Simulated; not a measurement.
# Sc_Sr (−1) in a 54-atom cell of SrO (Fm-3m), part 2 of 2

Wanted: the geometry of Sc_Sr at charge −1 in SrO (Fm-3m), and the states that it brings. We take a cell of 54 host atoms with 1 Sr taken out and 1 Sc put in.

Plane-wave PAW DFT, r2SCAN; relaxation and single points of a defect supercell at fixed charge in a uniform background.

So far: The structure; Relaxation, r2SCAN.

## 2. Relaxation, r2SCAN (continued)

Level of this step: plane-wave PAW DFT, r2SCAN; relaxation of all atoms of a defect supercell at fixed charge in a uniform background; PAW set soft_1.

Step by step:

```
step  energy less that of the first step (eV)  largest force component (eV/Å)
   1                                   0.0000                          0.7398
   2                                   0.5223                          1.4362
   3                                  -0.6374                          0.3810
   4                                  -0.8000                          0.2616
   5                                  -0.9063                          0.1506
   6                                  -0.9363                          0.0335
   7                                  -0.9369                          0.0258
   8                                  -0.9367                          0.0298
   9                                  -0.9374                          0.0026
```

Relaxation steps 2, 8 were tried and not accepted.

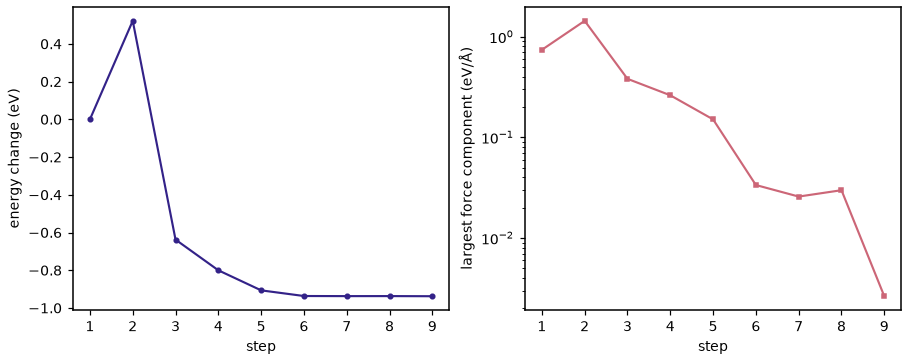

Energy and largest force along the relaxation.

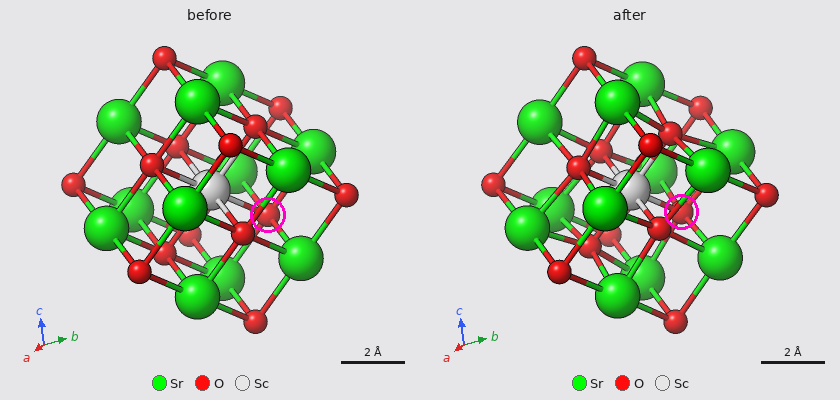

Before and after: the atoms that start within 5 Å of the centre. O34, which moves most, is ringed if it is among them.

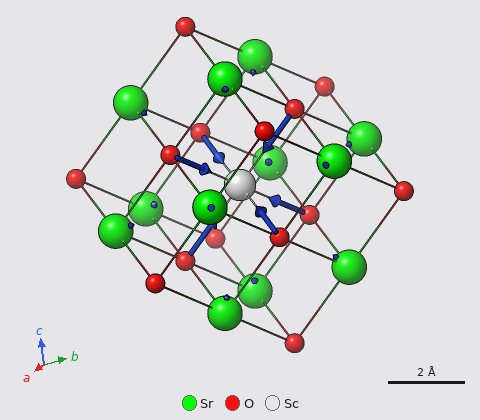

Displacements in the relaxation from the typed sites near the centre, exaggerated, the mean shift taken out; the longest in the cell stands for 0.29 Å.

The atoms that moved most (Å, from the sites as typed, ahead of the random displacement, the mean shift of all atoms taken out):

```
atom      dx      dy      dz  length
 O34  -0.003   0.288  -0.003   0.288
 O52   0.003   0.003  -0.288   0.288
 O48   0.003  -0.288   0.003   0.288
 O46   0.287  -0.003  -0.003   0.287
 O36  -0.287   0.003   0.003   0.287
 O30  -0.003  -0.003   0.286   0.286
Sr23   0.000  -0.027   0.026   0.038
Sr11  -0.026   0.000   0.026   0.037
```

The largest force component ends at 0.0026 eV/Å, within the tolerance of 0.02 eV/Å. The energy fell by 0.94 eV, counted from the randomly displaced start.

Neighbours of Sc27 at the end:

```
atom  distance (Å)
 O34         2.292
 O52         2.292
 O46         2.293
 O36         2.293
 O48         2.293
 O30         2.295
Sr31         3.611
Sr43         3.611
Sr15         3.612
Sr11         3.612
Sr39         3.612
Sr23         3.612
Sr33         3.613
Sr45         3.613
Sr25         3.613
 Sr9         3.613
```

## 3. Single point on the relaxed structure

The relaxed structure is kept and the sampling changed to a 2×2×2 shifted mesh. This run also reports how far each state near the gap is spread, and the spin density at the nuclei.

The sampling is now a 2×2×2 shifted mesh.

qm1_M2.point/input.yaml reads:

```yaml
crystal:
  checkpoint: "../qm1_M2.relax.run"
  host: checkpoint
total_charge: -1
basis:
  ecutwfc: 500
  xc_grid: 2
hamiltonian:
  xc: r2scan
  pseudopotentials: { kind: paw, paw: { folder: soft_1 } }
kpoints:
  mp_grid: { grid: [2, 2, 2], shift: [0.5, 0.5, 0.5] }
magnetization:
  spin_polarized: true
  initial_magnetization: 2
  spin_locking: { lock_magnetization: hard }
scf:
  occupations: { method: fermi_dirac, width: 0.01 }
  max_iter: 100
output:
  forces: true
  eigenvalues: true
  charged_corrections:
    epsilon: 3.86
    static_epsilon: 21.43
    defect_position: [0.5, 0.5, 0.5]
  eigenstates: { localisation: true }
  populations: true
  efg: {}
  band_densities: [{ bands: [v1, v1] }, { bands: [c1, c1] }]
  write_density: true
  write_potential: true
  volumetric_format: npy
  elf: true
checkpoint:
  read: "../qm1_M2.relax.run"
  write: "../qm1_M2.point.run"
  compress: false
  write_wavefunctions: false
  write_every: 100000
```

Started as:

```
$ dft run input.yaml --threads 4 --pin off --max-ram 15073MiB --backend cpu --events-out ev --progress --plain --runs-dir out
```

Numbers of over 12 decimals in the logs are rounded to 6 here.

The log of the run:

```text
[...]
crystal.checkpoint: the structure is that of <dir>, a `relax` run, at its step 9: its result, under r2scan at a charge of -1 e; 54 atoms read, 1 with a starting moment; crystal.structure_sha256 for this input is
Sr: output.efg is read without spin–orbit coupling, which moves field gradients at and beside such atoms by some per cent and up to a factor of two; PAW files take it under magnetization.noncollinear and magnetization.spin_orbit
[...]
Crystal: 54 atoms, lattice volume = 927.516 Å³
Basis set: ecut = 500 eV, 23505 PW (Γ), exchange–correlation on 160×160×160 points (8 copies of the dense FFT grid, shifted against one another)
Bands: 272, of which v1, the nominal top of the filled ones, is band 217 counted from 1 (216 counted from 0)
Symmetry: 1 space group operations
[...]
k-points: 4 of 8 (time reversal used)
[...]
Stability of the state it starts from, as read at its close in the collinear treatment: not read, because the mixer in use, unlike msr1, does not test its closes by its own steps (another_mixer); its run was given moments
Starting moments: Σ|m| = 2 μB on 1 of 54 sites; this step starts from the density that it was given
[...]
SCF iter  11: F=-110003.967112 eV  HF=-110003.967112 eV  |F-HF|=1.05e-9  |Δ(HF+E_count)|=   1.63e-8  Δρ=7.09e-7 (↑6.76e-7 ↓7.09e-7)  dr2=8.25e-9  dr2_τ=2.43e-10  dr2_m=1.69e-10  M=2.000 μB ∫|m|=2.228 μB  ethr=1.56e-11  ⟨swp⟩=8.6  Hψ=13167  notcnv=0
SCF 1 converged in 11 iterations: F = -110003.967112 eV  dr2 = 8.25e-9
[...]
this state was not tested for a lower state beside it, because the mixer in use, unlike msr1, does not test its closes by its own steps (another_mixer; see scf.mixing.algorithm and scf.lower_state_search)
SCF converged after 11 iterations
Magnetization: 2.0000 μB (218.0000 up, 216.0000 down)
Absolute magnetization: 2.2175 μB (∫|ρ↑−ρ↓|, with the PAW one-centre terms)
[...]
Per-site moments (μB) at R_I (Å): [(0.012848, 1.062142), (-0.00280411, 1.060841), (0.014167, 1.064259), [... 51 left out ...]
Free energy (F): -110003.967112 eV
[...]
Internal energy: -110003.962323 eV  (E = F + TS)
E sigma→0 (E₀):  -110003.964718 eV
Entropy (-TS):   -0.004789 eV (-0.089 meV/atom)
Fermi energy:    11.669897 (↑ 11.923187, ↓ 9.383677) eV
[...]
--- Forces (eV/Å), atoms counted from 1 ---
  atom   1  Sr    -0.01138489    -0.01210736    -0.01291703
  atom   2  O      0.00049658     0.00041023     0.00057891
  [... 8 atoms left out ...]
  atom  11  Sr     0.00919308    -0.00039713    -0.00948119
  [... 3 atoms left out ...]
  atom  15  Sr     0.00782882    -0.00884199     0.00038832
  [... 11 atoms left out ...]
  atom  27  Sc     0.00008671     0.00206201    -0.00143862
  [... 1 atom left out ...]
  atom  29  Sr    -0.00823780    -0.00704357     0.08575061
  atom  30  O      0.01542999     0.01463668    -0.01457288
  [... 3 atoms left out ...]
  atom  34  O      0.01474795    -0.01739517     0.01502664
  [... 1 atom left out ...]
  atom  36  O      0.01664364    -0.01485974    -0.01524084
  [... 9 atoms left out ...]
  atom  46  O     -0.01604775     0.01492122     0.01459821
  [... 1 atom left out ...]
  atom  48  O     -0.01409255     0.01761200    -0.01536733
  [... 3 atoms left out ...]
  atom  52  O     -0.01471107    -0.01451109     0.01710108
  [... 2 atoms left out ...]
  max |Σ_I F_I| component: 1.14e-2 eV/Å
--- PAW observables at the nuclei: V_zz in 10²¹ V/m², potentials from the cell's mean, atoms counted from 1 ---
  [... 20 lines on atoms farther from the defect left out ...]
  atom  11  Sr V_zz =    +3.698600   η = 0.4448   by run symmetry: allowed
            electrostatic potential = -5511.125198 V   contact ρ = 414135.439657 e/Å³   contact ρ_s (e/Å³): all electrons -0.048154, valence -0.063651
  [... 6 lines on atoms farther from the defect left out ...]
  atom  15  Sr V_zz =    +3.705605   η = 0.4465   by run symmetry: allowed
[...]
atom  27  Sc V_zz =    +0.181337   η = 0.1246   by run symmetry: allowed
[...]
atom  29  Sr V_zz =    +3.616477   η = 0.5726   by run symmetry: allowed
[...]
atom  30  O  V_zz =    +2.587559   η = 0.0067   by run symmetry: allowed
[...]
atom  34  O  V_zz =    +2.569744   η = 0.0069   by run symmetry: allowed
[...]
atom  36  O  V_zz =    +2.581540   η = 0.0068   by run symmetry: allowed
[...]
atom  46  O  V_zz =    +2.578635   η = 0.0068   by run symmetry: allowed
[...]
atom  48  O  V_zz =    +2.578903   η = 0.0070   by run symmetry: allowed
[...]
atom  52  O  V_zz =    +2.572813   η = 0.0067   by run symmetry: allowed
[...]
--- Charged-cell corrections in eV (Makov–Payne, q = -1.000 e, ε = 3.860 of the electrons, 21.430 with the ions) ---
[...]
E_corr1          = +0.552417  (monopole, q²α_M/2εL)
  F Makov-Payne    = n/a  (the rows are of the electrons' constant alone; dft place-levels tells what screens the charge)
[...]
--- Band table (eV; the first three rows and the last of 8) ---
[...]
[... further k-points left out ...]
--- Löwdin populations: 54 sites ---
  site symbol       q [e]    m [muB]
     0     Sr      8.3324     0.0015
     1      O      7.3640    -0.0057
  [... 8 atoms left out ...]
    10     Sr      8.3291     0.0054
  [... 3 atoms left out ...]
    14     Sr      8.3290     0.0054
  [... 11 atoms left out ...]
    26     Sc      9.9700     0.2588
  [... 1 atom left out ...]
    28     Sr      8.3282     0.0048
    29      O      7.2425    -0.0049
  [... 3 atoms left out ...]
    33      O      7.2415    -0.0049
  [... 1 atom left out ...]
    35      O      7.2419    -0.0049
  [... 9 atoms left out ...]
    45      O      7.2419    -0.0049
  [... 1 atom left out ...]
    47      O      7.2419    -0.0049
  [... 3 atoms left out ...]
    51      O      7.2415    -0.0049
  [... 2 atoms left out ...]
  spilling = 0.021063 (of n_electrons = 434.000000)
--- Band densities, each state counted as filled ---
  window                                       electrons  max residual (eV)  cut levels
  bands: [v1, v1]                    1.000000 + 1.000000             3.4e-4           2
  bands: [c1, c1]                    1.000000 + 1.000000             3.3e-4           2
```

Run time: 2.3 min. Hardware: 4 threads of Intel Xeon 6975P-C (Granite Rapids), shared host; peak memory 6.6 GiB; 8.6 min of CPU time.

In the SCF lines HF is the Harris–Foulkes energy and dr2 the Hartree energy of the density residual, in eV; the loop may stop once dr2 is under the threshold and the program's other checks hold. Hψ counts applications of the Hamiltonian.

Under r2SCAN at a 2×2×2 shifted mesh the largest force component on this structure is 0.09 eV/Å.

States next to the filling edge at the first k-point, on the run's own zero (eigenstates.tsv). The participation number counts the atoms that a state is spread over, of 54; bands count from 0.

```
spin  band  energy (eV)  occupation  participation  largest share on  share
down   210        7.245        1.00           20.3               O28   0.08
down   211        7.248        1.00           20.9               O22   0.07
down   212        7.259        1.00           16.8               O28   0.12
down   213        7.259        1.00           16.8               O54   0.12
down   214        7.348        1.00           22.7               O28   0.07
down   215        7.348        1.00           22.7               O28   0.07
down   216       11.636        0.00           43.9              Sc27   0.06
down   217       11.636        0.00           43.9              Sc27   0.06
down   218       11.708        0.00           42.0              Sc27   0.07
down   219       12.146        0.00           47.0              Sc27   0.05
down   220       12.161        0.00           52.0              Sr25   0.02
  up   213        7.259        1.00           16.8               O54   0.12
  up   214        7.349        1.00           22.8               O28   0.07
  up   215        7.349        1.00           22.8               O28   0.07
  up   216       11.519        1.00           39.7              Sc27   0.08
  up   217       11.519        1.00           39.7              Sc27   0.08
  up   218       11.613        1.00           37.7              Sc27   0.09
  up   219       12.068        0.00           51.6              Sc27   0.03
  up   220       12.074        0.00           42.5              Sc27   0.07
  up   221       12.074        0.00           42.5              Sc27   0.07
  up   222       12.083        0.00           49.4              Sc27   0.03
  up   223       12.453        0.00           21.1              Sc27   0.18
```

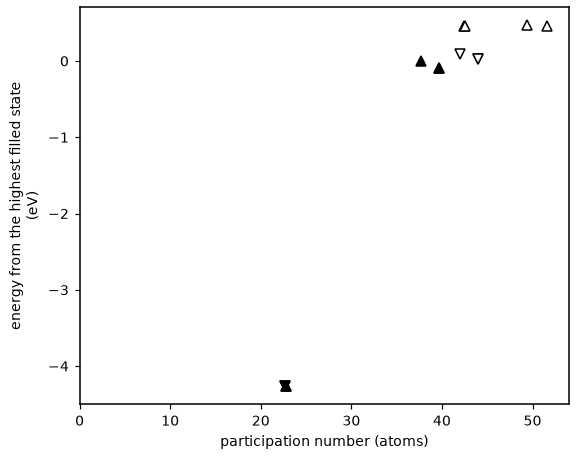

States next to the filling edge at the first k-point: energy against spread. Filled marks are occupied, open marks empty; triangles up and down are the spins.

Löwdin populations of the atoms near the centre, and their excess over far atoms of the same element, which can also hold differences between inequivalent host sites (the log counts sites from 0):

```
atom  distance from the centre (Å)  electrons  excess
Sc27                          0.01      9.970       -
 O36                          2.29      7.242  -0.130
 O48                          2.29      7.242  -0.130
 O52                          2.29      7.241  -0.131
 O34                          2.29      7.241  -0.131
 O30                          2.29      7.243  -0.130
 O46                          2.30      7.242  -0.130
Sr11                          3.61      8.329  -0.003
```

The largest moments in the atoms' spheres: Sc27 0.14, Sr49 0.02, Sr13 0.02, Sr37 0.02, Sr5 0.02, Sr17 0.02 μB.

Isotropic hyperfine couplings from the contact spin densities (Fermi contact term with core polarisation, no dipolar part), the largest:

```
atom  isotope  distance from the centre (Å)  contact spin density (e/Å³)  A (MHz)
Sc27     45Sc                          0.01                       -0.232    -18.7
Sr49     87Sr                          5.17                       -0.165      2.4
Sr13     87Sr                          5.17                       -0.165      2.4
Sr37     87Sr                          5.17                       -0.165      2.4
 Sr5     87Sr                          5.17                       -0.165      2.4
Sr17     87Sr                          5.16                       -0.165      2.4
Sr41     87Sr                          5.17                       -0.165      2.4
 Sr3     87Sr                          6.31                       -0.103      1.5
 Sr7     87Sr                          6.31                       -0.103      1.5
Sr19     87Sr                          6.31                       -0.103      1.5
```

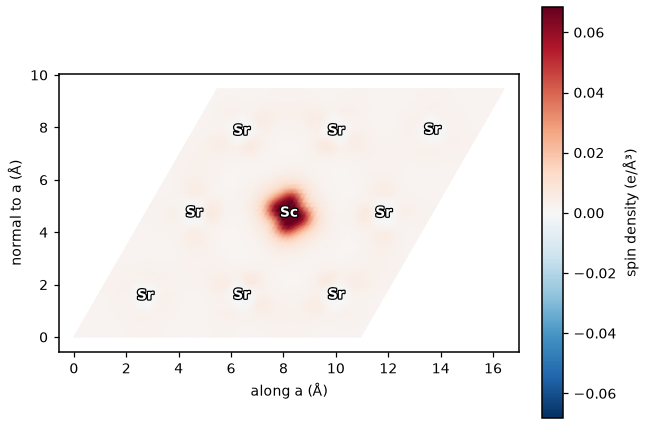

Spin density in the ac plane at fractional y = 0.500, through the centre, with atoms of Sr and Sc within 0.45 Å of it.

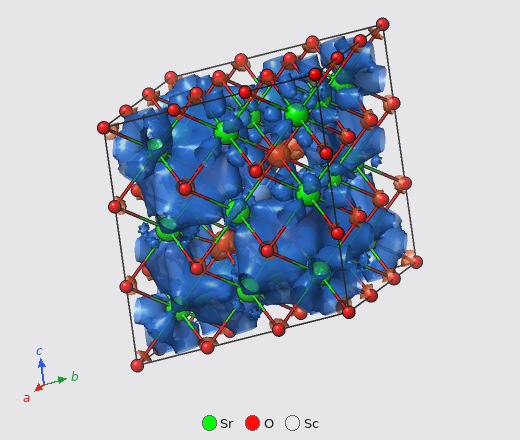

Surfaces of spin density = ±0.0033 e/Å³, which hold about 50 % of the integral of its size. The two colours are the two signs. Bonds to atoms that aren't drawn are left out.

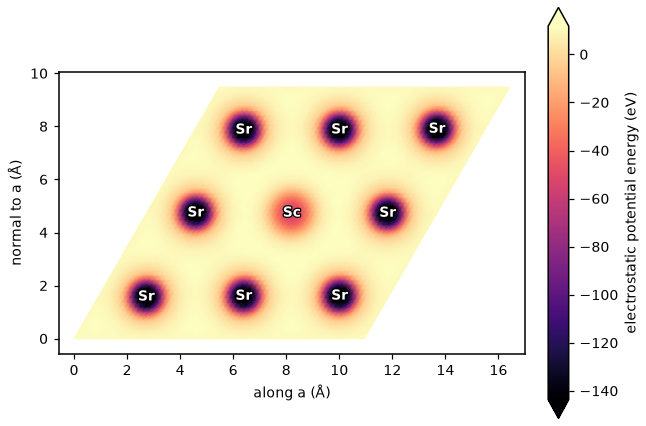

Electrostatic potential energy in the ac plane at fractional y = 0.500, through the centre, with atoms of Sr and Sc within 0.45 Å of it. With pseudopotentials it is smooth inside the atoms' cores, unlike the true potential.

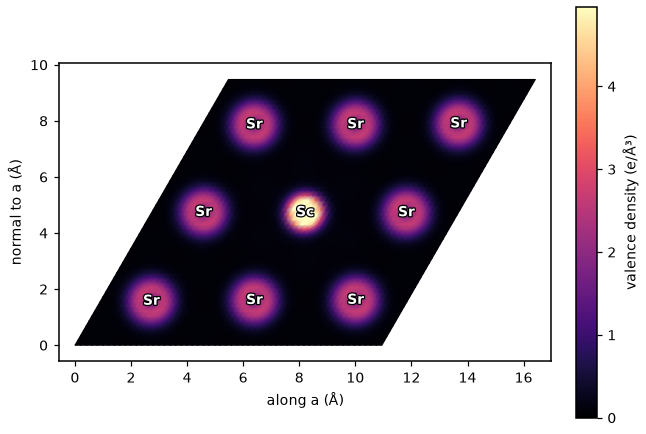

Valence density in the ac plane at fractional y = 0.500, through the centre, with atoms of Sr and Sc within 0.45 Å of it. It is the smooth field of the valence electrons, not physical close to the nuclei.

From the caveats of place-levels on the r2SCAN run of this state at a 2×2×2 shifted mesh, each cut to its opening words:

- charge −1 (2 μB): it parts from the run at its places by a charge that spreads by about 3.5 Å along one vector (1.5 Å or more is wide), by its potential at epsilon 3.86, taken [...]
- charge −1 (2 μB): its alignment with the host at atomic sites is doubtful: the cell is too small to show whether the defect's potential has decayed: take a larger one
- charge −1 (2 μB): its moments are held at its close (magnetization.spin_locking), by a field of 0.250 eV a Bohr magneton, and its energy and levels are of the state that this [...]
- charge −1 (2 μB): flagged: stability check not made

## 4. What came out

```yaml
charge: −1
total_moment: 2.00 μB, locked in the input
energy_over_the_lowest_state_of_this_charge_uncorrected: 0.30 eV
energy_gained_in_the_first_finished_relaxation_of_this_state_as_set_up: 0.94 eV, from the randomly displaced start
largest_displacement_from_the_ideal_sites: 0.29 Å
neighbours_of_sc27: O 2.29, O 2.29, O 2.29, O 2.29, O 2.29, O 2.30 Å
move_of_sc27_off_its_site: 0.00 Å
states_at_the_filling_edge: filled in part
```

In words: At charge −1 the cell relaxes by 0.94 eV from its start (a figure that depends in part on that start) in its first finished relaxation; after the last one (r2SCAN) atoms stand up to 0.29 Å from the ideal sites. place-levels (r2SCAN) holds charge −1 at 0 μB (lowest) and 2 μB (0.30 eV over the lowest), and puts (0/−1) at 3.85 eV (with band filling) above the valence top, with a gap of 3.80 eV. Another run of this charge, with another spin or start, lies 0.30 eV lower under r2SCAN at a 2×2×2 shifted mesh, so this is not the ground state. The energy fell by 0.937 eV from the randomly displaced start; against the sites as typed, O34 ends farthest off, by 0.29 Å, once the mean shift is taken out. Under r2SCAN at a 2×2×2 shifted mesh, some levels at the filling edge are filled in part, under a smearing of 0.01 eV. Under r2SCAN the spin or a carrier reads as spread out; as far as it is, those hyperfine couplings shrink as the cell grows and aren't those of a centre alone. Keep in mind: r2SCAN makes the gap too small and tends to spread out bound carriers.

[Logs are printed without paths, hosts, clocks, repeated set-up lines and the standing remarks that a program may print on its own settings, such as how far it seeks lower states.]

[Hosts, paths, dates, database ids (printed as entryN), source tags and the programs' standing remarks are cut or masked in the printed files.]

[A defect's name tells the site on which it was built; relaxed atoms can leave that site.]

[For some hosts the program warned that the k-mesh of the response run may be too coarse for force constants and the static dielectric constant; such warnings are not shown here.]
